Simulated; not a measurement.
# Charge state +1 of V_Li in LiMgVO4 (Cmcm), part 2 of 2

One charge state (+1) of a vacancy in LiMgVO4 (Cmcm), run in a cell of 56 host atoms with 1 Li taken out.

Plane-wave PAW DFT, PBEsol; relaxation and single points of a defect supercell at fixed charge in a uniform background.

So far: The starting structure; Relaxing the atoms, PBEsol.

## 2. Relaxing the atoms, PBEsol (continued)

Level of this step: plane-wave PAW DFT, PBEsol; relaxation of all atoms of a defect supercell at fixed charge in a uniform background.

Relaxation path:

```csv
step,energy less that of the first step (eV),largest force component (eV/Å)
1,0.0000,4.5910
2,-0.9813,2.1862
3,-1.2180,0.6489
4,-1.3947,0.1735
5,-1.4017,0.1721
6,-1.4065,0.1054
7,-1.4086,0.0143
8,-1.4086,0.0138
```

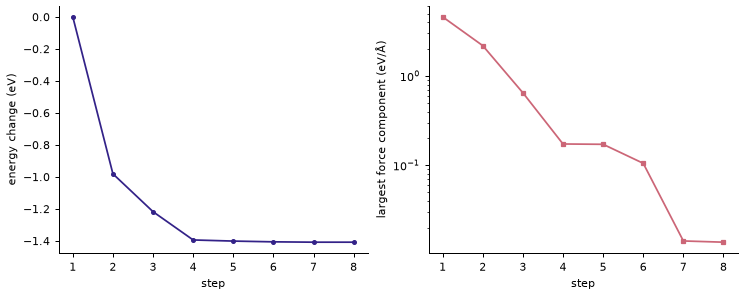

Energy and largest force along the relaxation.

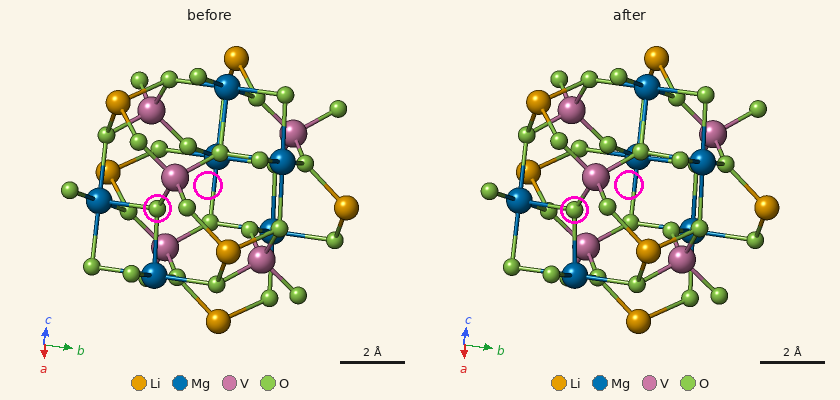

Before and after: the atoms that start within 5 Å of the centre. O30, which moves most, is ringed if it is among them. A ring with no atom in it marks the empty centre.

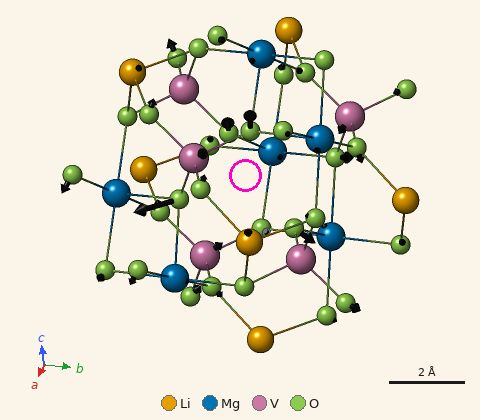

Displacements in the relaxation from the typed sites near the centre, exaggerated, the mean shift taken out; the longest in the cell stands for 0.14 Å. A ring marks the centre wherever it is empty.

The atoms that moved most (Å, from the sites as typed, ahead of the random displacement, the mean shift of all atoms taken out):

```csv
atom,dx,dy,dz,length
O30,-0.075,0.113,0.003,0.136
O51,0.053,0.072,0.000,0.089
O24,0.004,-0.037,-0.050,0.062
O54,0.009,-0.028,0.042,0.052
Li5,0.048,-0.014,0.013,0.052
O28,0.015,-0.042,0.004,0.045
Li7,-0.041,-0.007,0.012,0.043
O53,0.010,0.007,-0.037,0.039
```

The largest force component ends at 0.0138 eV/Å, within the tolerance of 0.02 eV/Å. The energy fell by 1.41 eV, counted from the randomly displaced start.

Neighbours of the ideal centre at the end:

```csv
atom,distance (Å)
O54,1.982
O24,1.984
O51,2.170
O30,2.222
V22,2.604
O50,3.104
O28,3.117
V17,3.119
V18,3.120
```

## 3. Single point on the relaxed structure

Defect states can disperse in a cell of this size, so the energy is taken again at a 2×2×2 shifted mesh, on the relaxed structure. This run also reports how far each state near the gap is spread.

The sampling is now a 2×2×2 shifted mesh.

Contents of qp1.point/input.yaml:

```yaml
crystal:
  checkpoint: "../qp1.relax.run"
  host: checkpoint
total_charge: 1
basis:
  ecutwfc: 420
  xc_grid: 2
hamiltonian:
  xc: pbesol
kpoints:
  mp_grid: { grid: [2, 2, 2], shift: [0.5, 0.5, 0.5] }
scf:
  occupations: { method: fermi_dirac, width: 0.01 }
  max_iter: 80
output:
  forces: true
  eigenvalues: true
  charged_corrections:
    epsilon: [3.63, 3.69, 3.6]
    static_epsilon: [12.15, 8.58, 7.38]
    defect_position: [0.543823, 0.706177, 0.293823]
  eigenstates: { localisation: true }
  populations: true
  band_densities: [{ bands: [v1, v1] }, { bands: [c1, c1] }]
  write_density: true
  write_potential: true
  volumetric_format: npy
checkpoint:
  read: "../qp1.relax.run"
  write: "../qp1.point.run"
  compress: false
  write_wavefunctions: false
  write_every: 100000
```

Started as:

```bash
> dft run input.yaml --threads 4 --pin off --max-ram 7536MiB --backend cpu --events-out ev --progress --plain --runs-dir out
```

Numbers of over 12 decimals in the logs are rounded to 6 here.

The program printed:

```text
[...]
crystal.checkpoint: the structure is that of <dir>, a `relax` run, at its step 8: its result, under pbesol at a charge of 1 e; 55 atoms read, 0 with a starting moment; crystal.structure_sha256 for this input is
[...]
Crystal: 55 atoms, lattice volume = 599.453 Å³
Basis set: ecut = 420 eV, 11639 PW (Γ), exchange–correlation on 144×120×144 points (8 copies of the dense FFT grid, shifted against one another)
Bands: 253, of which v1, the nominal top of the filled ones, is band 198 counted from 1 (197 counted from 0)
Symmetry: 1 space group operations
[...]
k-points: 4 of 8 (time reversal used)
[...]
Stability of the state it starts from, as read at its close in the unpolarized treatment: not read negative (Ritz values of 1 − χ₀K, real part plus size of imaginary part, from 1.0 to 4.6, by its mixing steps under no symmetry)
[...]
SCF iter  25: F=-57808.132881 eV  HF=-57808.132881 eV  |F-HF|=7.07e-8  |Δ(HF+E_count)|=   1.01e-8  Δρ=3.49e-6  dr2=8.76e-8  ethr=2.53e-11  ⟨swp⟩=6.0  Hψ=5232  notcnv=0
SCF 1 converged in 25 iterations: F = -57808.132881 eV  dr2 = 8.76e-8
[...]
SCF converged after 25 iterations
Free energy (F): -57808.132881 eV
[...]
Internal energy: -57808.118018 eV  (E = F + TS)
E sigma→0 (E₀):  -57808.125450 eV
Entropy (-TS):   -0.014863 eV (-0.270 meV/atom)
Fermi energy:    4.853541 eV
[...]
--- Forces (eV/Å), atoms counted from 1 ---
  atom   1  Li     0.01080187    -0.00459032     0.02534354
  atom   2  Li    -0.01114444     0.01693937    -0.01349411
  [... 14 atoms left out ...]
  atom  17  V      0.01701816    -0.01964531     0.17144859
  atom  18  V      0.01227009     0.00814880     0.17673624
  [... 3 atoms left out ...]
  atom  22  V     -0.27758496     0.14244494     0.06015864
  [... 1 atom left out ...]
  atom  24  O     -0.01368068     0.08173078    -0.12477845
  [... 3 atoms left out ...]
  atom  28  O     -0.00367827     0.02371813    -0.01099610
  [... 1 atom left out ...]
  atom  30  O      0.07542561    -0.00185773    -0.03571000
  [... 10 atoms left out ...]
  atom  41  O     -0.00027163    -0.05426683     0.08928916
  [... 8 atoms left out ...]
  atom  50  O     -0.00459579    -0.00617860     0.01546361
  atom  51  O      0.14650779    -0.03190558    -0.01773300
  [... 2 atoms left out ...]
  atom  54  O     -0.02846210    -0.03319797    -0.01552046
  [... 1 atom left out ...]
  max |Σ_I F_I| component: 1.04e-4 eV/Å
[...]
F Makov-Payne    = n/a  (the rows are of the electrons' constant alone; dft place-levels tells what screens the charge)
[...]
--- Band table (eV) ---
[...]
[... further k-points left out ...]
--- Löwdin populations: 55 sites ---
  site symbol       q [e]
     0     Li      2.2865
     1     Li      2.2869
  [... 14 atoms left out ...]
    16      V     11.6836
    17      V     11.6834
  [... 3 atoms left out ...]
    21      V     11.6568
  [... 1 atom left out ...]
    23      O      6.6242
  [... 3 atoms left out ...]
    27      O      6.8671
  [... 1 atom left out ...]
    29      O      6.8043
  [... 10 atoms left out ...]
    40      O      6.7283
  [... 8 atoms left out ...]
    49      O      6.8670
    50      O      6.7975
  [... 2 atoms left out ...]
    53      O      6.6196
  [... 1 atom left out ...]
  spilling = 0.005159 (of n_electrons = 396.000000)
--- Band densities, each state counted as filled ---
  window                                       electrons  max residual (eV)  cut levels
  bands: [v1, v1]                               2.000000             3.4e-9           0
  bands: [c1, c1]                               2.000000             4.6e-6           0
```

Run time: 76 s. Hardware: 4 threads of Arm Neoverse V1, shared host; peak memory 2.9 GiB; 5 min of CPU time.

Under PBEsol at a 2×2×2 shifted mesh the largest force component on this structure is 0.28 eV/Å, so it isn't at rest in these settings.

States next to the filling edge at the first k-point, on the run's own zero (eigenstates.tsv). The participation number counts the atoms that a state is spread over, of 55; bands count from 0.

```csv
spin,band,energy (eV),occupation,participation,largest share on,share
both,192,4.534,2.00,20.0,O24,0.14
both,193,4.559,2.00,24.9,O30,0.08
both,194,4.592,2.00,21.6,O24,0.12
both,195,4.709,2.00,24.7,O24,0.07
both,196,4.833,1.76,13.9,O30,0.17
both,197,4.867,0.43,21.5,O54,0.09
both,198,4.948,0.00,19.8,O24,0.10
both,199,8.560,0.00,11.2,V20,0.18
both,200,8.657,0.00,12.0,V21,0.17
both,201,8.688,0.00,11.7,V21,0.17
both,202,8.699,0.00,7.3,V20,0.29
```

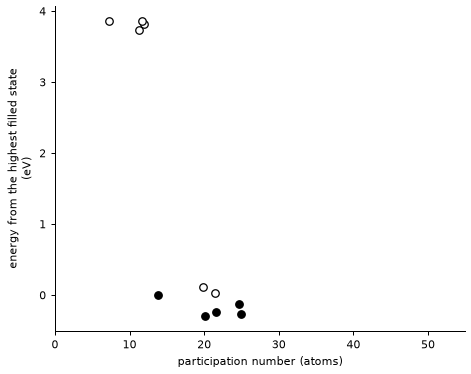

States next to the filling edge at the first k-point: energy against spread. Filled marks are occupied, open marks empty.

Löwdin populations of the atoms near the centre, and their excess over far atoms of the same element, which can also hold differences between inequivalent host sites (the log counts sites from 0):

```csv
atom,distance from the centre (Å),electrons,excess
O54,1.98,6.620,-0.184
O24,1.98,6.624,-0.179
O51,2.17,6.797,-0.006
O30,2.22,6.804,0.001
V22,2.60,11.657,-0.023
O50,3.10,6.867,0.063
O28,3.12,6.867,0.064
V17,3.12,11.684,0.004
```

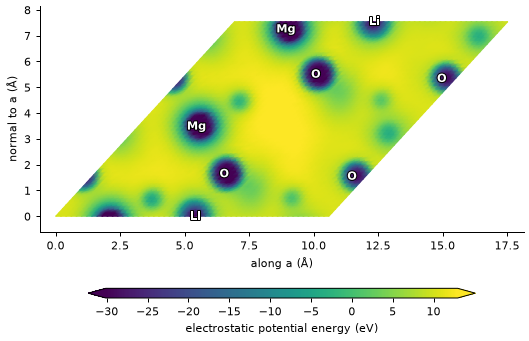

Electrostatic potential energy in the ac plane at fractional y = 0.706, through the centre, with atoms of Li and Mg and O within 0.45 Å of it. With pseudopotentials it is smooth inside the atoms' cores, unlike the true potential.

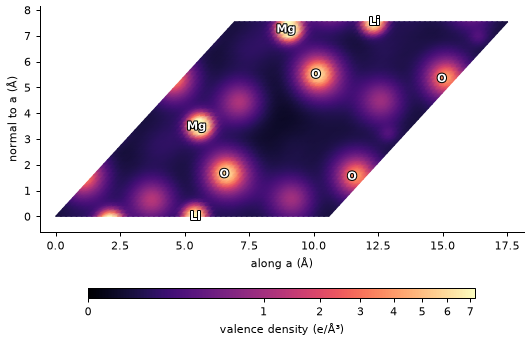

Valence density in the ac plane at fractional y = 0.706, through the centre, with atoms of Li and Mg and O within 0.45 Å of it. It is the smooth field of the valence electrons, not physical close to the nuclei. The colour scale is stretched toward low values.

From the caveats of place-levels on the PBEsol run of this state at a 2×2×2 shifted mesh, each cut to its opening words:

- charge +1: it parts from the run at its places by a charge that spreads by about 3.6 Å along one vector (1.3 Å or more is wide), by its potential at epsilon [3.63, 3.69, [...]
- charge +1: the host's ions (past the first shell or, of a walk that freed a part, those that it held) aren't shown at rest: they stand up to 0.052 Å off their sites, 0.52 [...]
- charge +1: its displacements don't fall off away from the defect: farther atoms stand 0.034 Å off the host's places

## 4. Summary of results

- charge: +1
- total moment: none, the run has no spin polarisation
- energy over the lowest state of this charge, uncorrected: 0.06 eV
- energy gained in the first finished relaxation of this state as set up: 1.41 eV, from the randomly displaced start
- largest displacement from the ideal sites: 0.14 Å
- atoms nearest to the centre: O 1.98, O 1.98, O 2.17, O 2.22, V 2.60, O 3.10, O 3.12, V 3.12, V 3.12 Å
- states at the filling edge: filled in part

At charge +1 the cell relaxes by 1.41 eV from its start (a figure that depends in part on that start) in its first finished relaxation; after the last one (PBEsol) atoms stand up to 0.14 Å from the ideal sites. place-levels (PBEsol) holds charge +1 at 2 μB (lowest) and 0 μB (0.04 eV over the lowest), and puts (+1/0) at 0.00 eV (with band filling) above the valence top, with a gap of 3.41 eV. Another run of this charge, with another spin or start, lies 0.06 eV lower under PBEsol at a 2×2×2 shifted mesh, a margin that sampling or further relaxation can turn. The energy fell by 1.409 eV from the randomly displaced start; against the sites as typed, O30 ends farthest off, by 0.14 Å, once the mean shift is taken out. Under PBEsol at a 2×2×2 shifted mesh, some levels at the filling edge are filled in part, under a smearing of 0.01 eV. Keep in mind: the images are only 8.4 Å apart; PBEsol makes the gap too small and tends to spread out bound carriers; force components of up to 0.28 eV/Å remain in a run at the final settings.

[Logs are printed without paths, hosts, clocks, repeated set-up lines and the standing remarks that a program may print on its own settings, such as how far it seeks lower states.]

[Hosts, paths, dates, database ids (printed as entryN), source tags and the programs' standing remarks are cut or masked in the printed files.]

[A defect's name tells the site on which it was built; relaxed atoms can leave that site.]

[For some hosts the program warned that the k-mesh of the response run may be too coarse for force constants and the static dielectric constant; such warnings are not shown here.]
